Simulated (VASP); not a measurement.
**LaSb under strain**

Aim: follow the pressure of LaSb through compression, expansion and shear. All runs use LDA. Left out of this account: 1 further run (self-consistent run: a reference on another mesh). The start is a cell from a database of measured crystal structures.

Program: VASP 6.6.1. Level of theory: LDA; plane waves and PAW (La, Sb). Results are calculated unless marked as measured.

## Step 1: Set-up

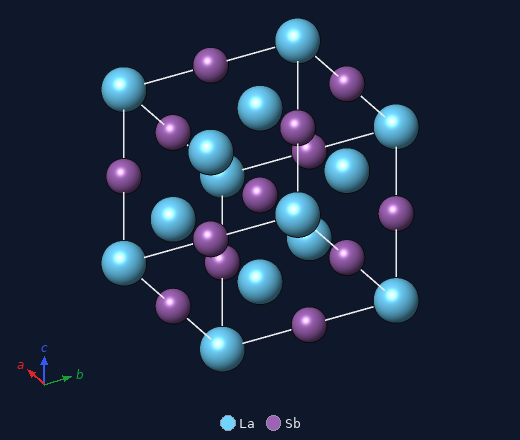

The cell as given, from a free direction (lanthanum blue, antimony purple). This picture shows the conventional cell, with its axes. Some periodic images of atoms are drawn too.

## Step 2: Bands, cell as listed

Levels along the symmetry lines show where the bands peak and cross; KPOINTS_OPT computes them in the converged potential. LDA, the lowest rung, knows the local density alone.

Contents of INCAR:

```
SYSTEM = LaSb
PREC = Accurate
ENCUT = 400
EDIFF = 1E-06
NELM = 100
ISMEAR = -1
SIGMA = 0.05
LREAL = .FALSE.
ALGO = Normal
GGA = CA
NBANDS = 20
LASPH = .TRUE.
LORBIT = 11
LWAVE = .FALSE.
LCHARG = .FALSE.
KPAR = 2
```

Contents of POSCAR:

```
LaSb
1.0
    0.0000000000      3.2450000000      3.2450000000
    3.2450000000      0.0000000000      3.2450000000
    3.2450000000      3.2450000000      0.0000000000
La Sb
1 1
Direct
    0.0000000000      0.0000000000      0.0000000000
    0.5000000000      0.5000000000      0.5000000000
```

Contents of KPOINTS:

```
Automatic mesh
0
Gamma
10 10 10
0 0 0
```

Contents of KPOINTS_OPT:

```
Line mode
16
Line-mode
Reciprocal
  0.00000000   0.00000000   0.00000000 GAMMA
  0.50000000   0.00000000   0.50000000 X

  0.50000000   0.00000000   0.50000000 X
  0.50000000   0.25000000   0.75000000 W

  0.50000000   0.25000000   0.75000000 W
  0.37500000   0.37500000   0.75000000 K

  0.37500000   0.37500000   0.75000000 K
  0.00000000   0.00000000   0.00000000 GAMMA

  0.00000000   0.00000000   0.00000000 GAMMA
  0.50000000   0.50000000   0.50000000 L

  0.50000000   0.50000000   0.50000000 L
  0.62500000   0.25000000   0.62500000 U

  0.62500000   0.25000000   0.62500000 U
  0.50000000   0.25000000   0.75000000 W

  0.50000000   0.25000000   0.75000000 W
  0.50000000   0.50000000   0.50000000 L

  0.50000000   0.50000000   0.50000000 L
  0.37500000   0.37500000   0.75000000 K

  0.62500000   0.25000000   0.62500000 U
  0.50000000   0.00000000   0.50000000 X
```

Potentials, in the order of the species: La and Sb (LDA family, release 64).

Run with:

```
mpirun -np 2 vasp_std
```

The log of the run:

```text
[banner, memory and clock lines left out]
running    2 mpi-ranks, on    1 nodes
 distrk:  each k-point on    1 cores,    2 groups
 distr:  one band on    1 cores,    1 groups

 POSCAR found type information on POSCAR LaSb
 POSCAR found :  2 types and       2 ions
 LDA part: xc-table for (Slater(with rela. corr.)+CA(PZ))
 , standard interpolation
 POSCAR, INCAR and KPOINTS ok, starting setup
 FFT: planning ... GRIDC
 FFT: planning ... GRID_SOFT
 FFT: planning ... GRID
 WAVECAR not read
 entering main loop
       N       E                     dE             d eps       ncg     rms          rms(c)
DAV:   1     0.112670404548E+03    0.11267E+03   -0.43823E+03  1932   0.757E+02
DAV:   2     0.909991901537E+00   -0.11176E+03   -0.96370E+02  2168   0.153E+02
DAV:   3    -0.120311954879E+02   -0.12941E+02   -0.12493E+02  2260   0.675E+01
DAV:   4    -0.130027819387E+02   -0.97159E+00   -0.96511E+00  3280   0.162E+01
DAV:   5    -0.130115299075E+02   -0.87480E-02   -0.87433E-02  2484   0.149E+00    0.359E+00
DAV:   6    -0.129130871504E+02    0.98443E-01   -0.10272E-01  2524   0.118E+00    0.219E+00
DAV:   7    -0.128930443304E+02    0.20043E-01   -0.51844E-02  2564   0.101E+00    0.729E-01
DAV:   8    -0.128920493297E+02    0.99500E-03   -0.52226E-03  2952   0.447E-01    0.100E-01
DAV:   9    -0.128919243745E+02    0.12496E-03   -0.50398E-04  2984   0.242E-01    0.326E-02
DAV:  10    -0.128919195348E+02    0.48397E-05   -0.58443E-05  2584   0.351E-02    0.201E-02
DAV:  11    -0.128919224922E+02   -0.29574E-05   -0.11110E-05  3152   0.213E-02    0.306E-03
DAV:  12    -0.128919222367E+02    0.25551E-06   -0.84696E-07  2108   0.109E-02
   1 F= -.12891922E+02 E0= -.12890994E+02  d E =-.185640E-02
 Start KPOINTS_OPT (optional k-point list driver)
k-point batch [1-47\160]
       N       E                     dE             ncg
DAV:   1     0.194349686461E+04   -0.16165E+05     1912
DAV:   2    -0.315521438170E+04   -0.50987E+04     2200
DAV:   3    -0.373255571903E+04   -0.57734E+03     2276
DAV:   4    -0.377472880364E+04   -0.42173E+02     3204
DAV:   5    -0.377528413851E+04   -0.55533E+00     2564
DAV:   6    -0.377531795677E+04   -0.33818E-01     3260
DAV:   7    -0.377531833289E+04   -0.37612E-03     2520
DAV:   8    -0.377531836254E+04   -0.29646E-04     2672
DAV:   9    -0.377531836288E+04   -0.34851E-06     1484
[...]
k-point batch [142-160\160]
       N       E                     dE             ncg
DAV:   1     0.123992751446E+05   -0.77483E+04      768
DAV:   2     0.103839690715E+05   -0.20153E+04      912
DAV:   3     0.101438412502E+05   -0.24013E+03      916
DAV:   4     0.101272868571E+05   -0.16554E+02     1300
DAV:   5     0.101269965507E+05   -0.29031E+00     1024
DAV:   6     0.101269802097E+05   -0.16341E-01     1332
DAV:   7     0.101269800646E+05   -0.14508E-03      984
DAV:   8     0.101269800553E+05   -0.93101E-05     1136
DAV:   9     0.101269800552E+05   -0.98626E-07      552
```

It took 33 s on 2 MPI ranks of Intel Xeon 6975P-C (Granite Rapids), shared host; peak memory 0.44 GiB.

The logs omit lines about the potential files and the build; timing stands in the text.

Parts of OUTCAR (step 2):

```text
ion  position               nearest neighbor table
   1  0.000  0.000  0.000-   2 3.25   2 3.25   2 3.25   2 3.25   2 3.25   2 3.25
   2  0.500  0.500  0.500-   1 3.25   1 3.25   1 3.25   1 3.25   1 3.25   1 3.25

  LATTYP: Found a face centered cubic cell.
 ALAT       =     6.4900000000

 Subroutine GETGRP returns: Found 48 space group operations
 (whereof 48 operations were pure point group operations)

The static configuration has the point symmetry O_h .

 Found     47 irreducible k-points:

   k-points           NKPTS =     47   k-points in BZ     NKDIM =     47   number of bands    NBANDS=     20

   dimension x,y,z NGX =    30 NGY =   30 NGZ =   30
   dimension x,y,z NGXF=    60 NGYF=   60 NGZF=   60

   ENCUT  =  400.0 eV  29.40 Ry    5.42 a.u.   7.48  7.48  7.48*2*pi/ulx,y,z

   NELECT =      16.0000    total number of electrons

 k-points in reciprocal lattice and weights: Automatic mesh
   0.00000000  0.00000000  0.00000000       0.001
   0.10000000  0.00000000  0.00000000       0.008
   0.20000000  0.00000000  0.00000000       0.008
   0.30000000  0.00000000  0.00000000       0.008
   0.40000000  0.00000000  0.00000000       0.008
   0.50000000  0.00000000  0.00000000       0.004
   0.10000000  0.10000000  0.00000000       0.006
   0.20000000  0.10000000  0.00000000       0.024
   0.30000000  0.10000000  0.00000000       0.024
[...]
-0.30000000  0.40000000  0.20000000       0.024
  -0.30000000  0.50000000  0.20000000       0.012

 average (electrostatic) potential at core
       1 -97.4668       2 -85.6250

 E-fermi :   6.5176

 k-point     1 :       0.0000    0.0000    0.0000
  band No.  band energies     occupation
      1     -25.8645      2.00000
      2      -9.5203      2.00000
      3      -9.5203      2.00000
      4      -9.5203      2.00000
      5      -2.4333      2.00000
      6       6.7141      0.03855
      7       6.7141      0.03855
      8       6.7141      0.03855
      9       7.7769      0.00000
     10       7.7769      0.00000
    ...

 k-point     2 :       0.1000    0.0000    0.0000
  band No.  band energies     occupation
    ...
      4      -9.5216      2.00000
      5      -2.3251      2.00000
      6       6.1742      1.99792
      7       6.3874      1.86244
      8       6.3874      1.86244
      9       7.8027      0.00000
     10       7.8900      0.00000
     11       7.8900      0.00000
     12       8.4434      0.00000
     13       8.5633      0.00000
    ...

 k-point     3 :       0.2000    0.0000    0.0000
  band No.  band energies     occupation
    ...
      4      -9.5249      2.00000
      5      -2.0305      2.00000
      6       5.1847      2.00000
      7       5.8130      2.00000
      8       5.8130      2.00000
      9       7.8363      0.00000
     10       8.1251      0.00000
     11       8.1251      0.00000
     12       8.5741      0.00000
     13       8.5968      0.00000
    ...

  Total       -0.9642338     -0.9642338     -0.9642338      0.0000000      0.0000000      0.0000000
  in kB      -22.6057454    -22.6057454    -22.6057454      0.0000000      0.0000000      0.0000000
  external PRESSURE =     -22.6057454 kB  Pullay stress =       0.0000000 kB

  energy-cutoff  :      400.00
  volume of cell :       68.34
      direct lattice vectors                 reciprocal lattice vectors
     0.000000000  3.245000000  3.245000000    -0.154083205  0.154083205  0.154083205
     3.245000000  0.000000000  3.245000000     0.154083205 -0.154083205  0.154083205
     3.245000000  3.245000000  0.000000000     0.154083205  0.154083205 -0.154083205

 POSITION                                       TOTAL-FORCE (eV/Angst)
 -----------------------------------------------------------------------------------
      0.00000      0.00000      0.00000        -0.000000      0.000000      0.000000
      3.24500      3.24500      3.24500         0.000000     -0.000000     -0.000000
 -----------------------------------------------------------------------------------
    total drift:                               -0.000000      0.000000      0.000000

  FREE ENERGIE OF THE ION-ELECTRON SYSTEM (eV)
  ---------------------------------------------------
  free  energy   TOTEN  =       -12.8919222367 eV

  energy  without entropy=      -12.8900658328  energy(sigma->0) =      -12.89099403

 total charge
# of ion       s       p       d       f       tot
--------------------------------------------------
    1        2.029   5.640   0.688   0.132   8.489
    2        1.136   1.425   0.010   0.000   2.572
--------------------------------------------------
tot          3.166   7.065   0.698   0.132  11.061

[... 3 further parts left out ...]
```

Spin-orbit coupling is off here; with elements this heavy it splits and shifts levels by tenths of an eV or more. At this level the cell is under a tension of 2.3 GPa, so at these settings it is away from equilibrium.

This step gave:

```yaml
scf_cycles: 12
electrons: 16
bands: 20
irreducible_k_points: 47
symmetry_operations: 48
free_energy_toten: -12.89 eV
energy_at_zero_smearing: -12.89 eV
fermi_energy: 6.518 eV
pressure: -2.261 GPa
metallic: yes
```

The electronic bands at the labelled points (eV, zero at the Fermi level; # counts the bands kept):

| point | #1 | #2 | #3 | #4 | #5 | #6 | #7 | #8 |
| --- | --- | --- | --- | --- | --- | --- | --- | --- |
| Γ | -8.95 | 0.20 | 0.20 | 0.20 | 1.26 | 1.26 | 1.26 | 1.82 |
| X | -8.39 | -1.46 | -0.26 | -0.26 | -0.26 | 1.99 | 2.02 | 2.06 |
| W | -8.09 | -1.74 | -1.36 | -1.36 | 1.63 | 1.63 | 2.03 | 2.03 |
| K | -8.11 | -1.83 | -1.45 | -0.98 | 0.99 | 1.95 | 1.96 | 2.05 |
| Γ | -8.95 | 0.20 | 0.20 | 0.20 | 1.26 | 1.26 | 1.26 | 1.82 |
| L | -7.63 | -3.22 | -1.62 | -1.62 | 1.72 | 1.93 | 1.93 | 2.11 |
| U | -8.11 | -1.83 | -1.45 | -0.98 | 0.99 | 1.95 | 1.96 | 2.05 |
| W | -8.09 | -1.74 | -1.36 | -1.36 | 1.63 | 1.63 | 2.03 | 2.03 |
| L | -7.63 | -3.22 | -1.62 | -1.62 | 1.72 | 1.93 | 1.93 | 2.11 |
| K | -8.11 | -1.83 | -1.45 | -0.98 | 0.99 | 1.95 | 1.96 | 2.05 |
| jump to U | -8.11 | -1.83 | -1.45 | -0.98 | 0.99 | 1.95 | 1.96 | 2.05 |
| X | -8.39 | -1.46 | -0.26 | -0.26 | -0.26 | 1.99 | 2.02 | 2.06 |

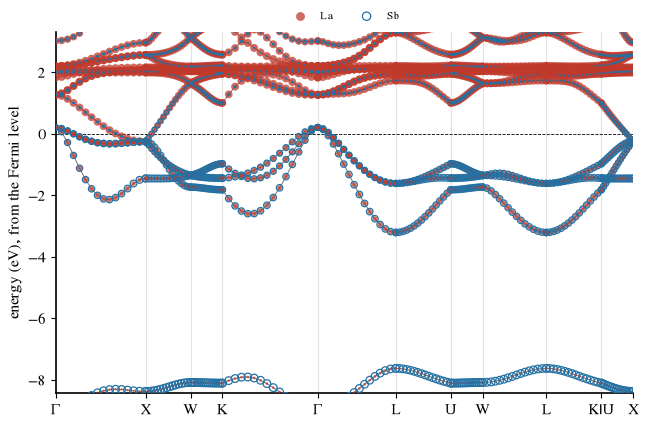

Electronic bands along the path; dots are coloured as in the legend, and their area grows with the weight.

There is no gap at this level.

## Step 3: Bands, volume times 1.04

The cell is expanded evenly, with fractional positions held.

INCAR is that of step 2.

Contents of POSCAR:

```
LaSb
1.0
    0.0000000000      3.2877022654      3.2877022654
    3.2877022654      0.0000000000      3.2877022654
    3.2877022654      3.2877022654      0.0000000000
La Sb
1 1
Direct
    0.0000000000      0.0000000000      0.0000000000
    0.5000000000      0.5000000000      0.5000000000
```

KPOINTS is that of step 2.

KPOINTS_OPT is that of step 2.

Run with:

```
mpirun -np 2 vasp_std
```

The log of the run:

```text
[... set-up lines as in an earlier step ...]
 entering main loop
       N       E                     dE             d eps       ncg     rms          rms(c)
DAV:   1     0.114148966319E+03    0.11415E+03   -0.44090E+03  1936   0.741E+02
DAV:   2     0.125966416958E+01   -0.11289E+03   -0.97974E+02  2164   0.152E+02
DAV:   3    -0.119783522000E+02   -0.13238E+02   -0.12751E+02  2264   0.676E+01
DAV:   4    -0.129551118593E+02   -0.97676E+00   -0.97072E+00  3176   0.164E+01
DAV:   5    -0.129648789510E+02   -0.97671E-02   -0.97618E-02  2604   0.156E+00    0.347E+00
DAV:   6    -0.128572570697E+02    0.10762E+00   -0.12528E-01  2484   0.133E+00    0.211E+00
DAV:   7    -0.128382771646E+02    0.18980E-01   -0.53429E-02  2560   0.999E-01    0.778E-01
DAV:   8    -0.128373634445E+02    0.91372E-03   -0.52039E-03  2988   0.490E-01    0.987E-02
DAV:   9    -0.128371923613E+02    0.17108E-03   -0.58528E-04  2836   0.271E-01    0.338E-02
DAV:  10    -0.128371844135E+02    0.79478E-05   -0.93575E-05  2828   0.459E-02    0.221E-02
DAV:  11    -0.128371878958E+02   -0.34823E-05   -0.12067E-05  3084   0.222E-02    0.465E-03
DAV:  12    -0.128371875926E+02    0.30320E-06   -0.19926E-06  2652   0.139E-02
   1 F= -.12837188E+02 E0= -.12836292E+02  d E =-.179103E-02
 Start KPOINTS_OPT (optional k-point list driver)
k-point batch [1-47\160]
       N       E                     dE             ncg
DAV:   1     0.171820059793E+04   -0.15459E+05     1920
DAV:   2    -0.345099458248E+04   -0.51692E+04     2272
DAV:   3    -0.404211786644E+04   -0.59112E+03     2252
DAV:   4    -0.408296728242E+04   -0.40849E+02     3188
DAV:   5    -0.408364601628E+04   -0.67873E+00     2548
DAV:   6    -0.408367954753E+04   -0.33531E-01     3272
DAV:   7    -0.408367998447E+04   -0.43694E-03     2472
DAV:   8    -0.408368001687E+04   -0.32395E-04     2700
DAV:   9    -0.408368001734E+04   -0.47088E-06     1516
[...]
k-point batch [142-160\160]
       N       E                     dE             ncg
DAV:   1     0.115663374057E+05   -0.76666E+04      784
DAV:   2     0.955653446707E+04   -0.20098E+04      904
DAV:   3     0.930233296312E+04   -0.25420E+03      888
DAV:   4     0.928586943561E+04   -0.16464E+02     1312
DAV:   5     0.928566696652E+04   -0.20247E+00     1052
DAV:   6     0.928564418478E+04   -0.22782E-01     1280
DAV:   7     0.928564403716E+04   -0.14762E-03     1040
DAV:   8     0.928564402636E+04   -0.10801E-04     1156
DAV:   9     0.928564402624E+04   -0.12359E-06      608
```

Run time: 32 s. Hardware: 2 MPI ranks; peak memory 0.4 GiB; 60 s of CPU time.

OUTCAR, selected parts (step 3):

```text
  LATTYP: Found a face centered cubic cell.
 ALAT       =     6.5754045308

The static configuration has the point symmetry O_h .

 Found     47 irreducible k-points:

   ENCUT  =  400.0 eV  29.40 Ry    5.42 a.u.   7.58  7.58  7.58*2*pi/ulx,y,z

   NELECT =      16.0000    total number of electrons

 E-fermi :   6.1529

 k-point     1 :       0.0000    0.0000    0.0000
  band No.  band energies     occupation
      1     -26.3600      2.00000
      2     -10.0050      2.00000
      3     -10.0050      2.00000
      4     -10.0050      2.00000
      5      -2.7025      2.00000
      6       6.3215      0.06642
      7       6.3215      0.06642
      8       6.3215      0.06642
      9       7.4095      0.00000
     10       7.4095      0.00000
    ...

 k-point     2 :       0.1000    0.0000    0.0000
  band No.  band energies     occupation
    ...
      4     -10.0062      2.00000
      5      -2.6045      2.00000
      6       5.8007      1.99826
      7       6.0165      1.87736
      8       6.0165      1.87736
      9       7.4161      0.00000
     10       7.5109      0.00000
     11       7.5109      0.00000
     12       7.9616      0.00000
     13       8.0956      0.00000
    ...

  Total       -1.8224466     -1.8224466     -1.8224466      0.0000000      0.0000000     -0.0000000
  in kB      -41.0826029    -41.0826029    -41.0826029      0.0000000      0.0000000     -0.0000000
  external PRESSURE =     -41.0826029 kB  Pullay stress =       0.0000000 kB

  energy-cutoff  :      400.00
  volume of cell :       71.07
      direct lattice vectors                 reciprocal lattice vectors
     0.000000000  3.287702265  3.287702265    -0.152081898  0.152081898  0.152081898
     3.287702265  0.000000000  3.287702265     0.152081898 -0.152081898  0.152081898
     3.287702265  3.287702265  0.000000000     0.152081898  0.152081898 -0.152081898

 POSITION                                       TOTAL-FORCE (eV/Angst)
 -----------------------------------------------------------------------------------
      0.00000      0.00000      0.00000         0.000000     -0.000000      0.000000
      3.28770      3.28770      3.28770        -0.000000      0.000000     -0.000000
 -----------------------------------------------------------------------------------
    total drift:                               -0.000000      0.000000      0.000000

  FREE ENERGIE OF THE ION-ELECTRON SYSTEM (eV)
  ---------------------------------------------------
  free  energy   TOTEN  =       -12.8371875926 eV

  energy  without entropy=      -12.8353965645  energy(sigma->0) =      -12.83629208

 total charge
# of ion       s       p       d       f       tot
--------------------------------------------------
    1        2.027   5.638   0.658   0.131   8.455
    2        1.135   1.409   0.009   0.000   2.552
--------------------------------------------------
tot          3.162   7.047   0.667   0.131  11.007

[... 4 parts as in an earlier step ...]

[... 6 further parts left out ...]
```

This step gave:

* free energy (TOTEN): -12.84 eV
* energy at zero smearing: -12.84 eV
* Fermi energy: 6.153 eV
* pressure: -4.108 GPa

The electronic bands at the labelled points (eV, zero at the Fermi level; # counts the bands kept):

| point | #1 | #2 | #3 | #4 | #5 | #6 | #7 | #8 |
| --- | --- | --- | --- | --- | --- | --- | --- | --- |
| Γ | -8.86 | 0.17 | 0.17 | 0.17 | 1.26 | 1.26 | 1.26 | 1.71 |
| X | -8.31 | -1.48 | -0.30 | -0.30 | -0.19 | 1.85 | 1.88 | 1.92 |
| W | -8.05 | -1.69 | -1.35 | -1.35 | 1.55 | 1.55 | 1.89 | 1.89 |
| K | -8.07 | -1.79 | -1.45 | -0.97 | 0.98 | 1.82 | 1.83 | 1.91 |
| Γ | -8.86 | 0.17 | 0.17 | 0.17 | 1.26 | 1.26 | 1.26 | 1.71 |
| L | -7.66 | -3.12 | -1.56 | -1.56 | 1.63 | 1.80 | 1.80 | 1.96 |
| U | -8.07 | -1.79 | -1.45 | -0.97 | 0.98 | 1.82 | 1.83 | 1.91 |
| W | -8.05 | -1.69 | -1.35 | -1.35 | 1.55 | 1.55 | 1.89 | 1.89 |
| L | -7.66 | -3.12 | -1.56 | -1.56 | 1.63 | 1.80 | 1.80 | 1.96 |
| K | -8.07 | -1.79 | -1.45 | -0.97 | 0.98 | 1.82 | 1.83 | 1.91 |
| jump to U | -8.07 | -1.79 | -1.45 | -0.97 | 0.98 | 1.82 | 1.83 | 1.91 |
| X | -8.31 | -1.48 | -0.30 | -0.30 | -0.19 | 1.85 | 1.88 | 1.92 |

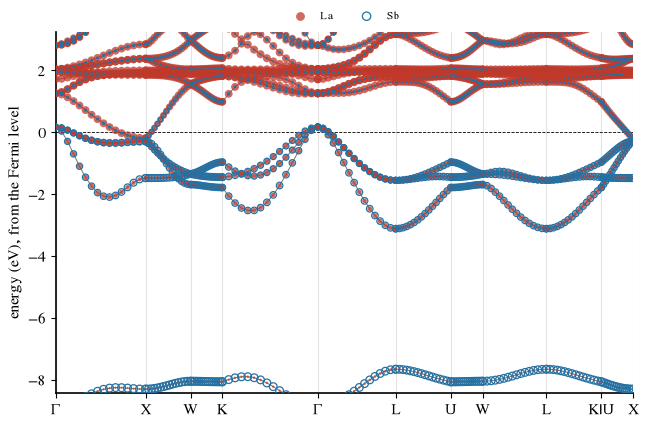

Electronic bands along the path; dots are coloured as in the legend, and their area grows with the weight.

 The pressure is -4.11 GPa.

For the pressure, step 2 gave -2.26 GPa; this run, with cell volume +4.0 %, gives -4.11 GPa.

(Part 1 of 3 ends here.)

[Lines on the potential files, build, host, timing and source positions are cut from VASP's logs without a mark.]

[Logs are printed without paths, hosts, clocks, repeated set-up lines and the standing remarks that a program may print on its own settings, such as how far it seeks lower states.]

[Hosts, paths, dates, database ids (printed as entryN), source tags and the programs' standing remarks are cut or masked in the printed files.]

[A measured line is paired with the nearest computed mode of its activity, which favours agreement.]

[In band tables of VASP the shares of atoms and orbitals are scaled to a sum of 1 inside the atoms' spheres.]
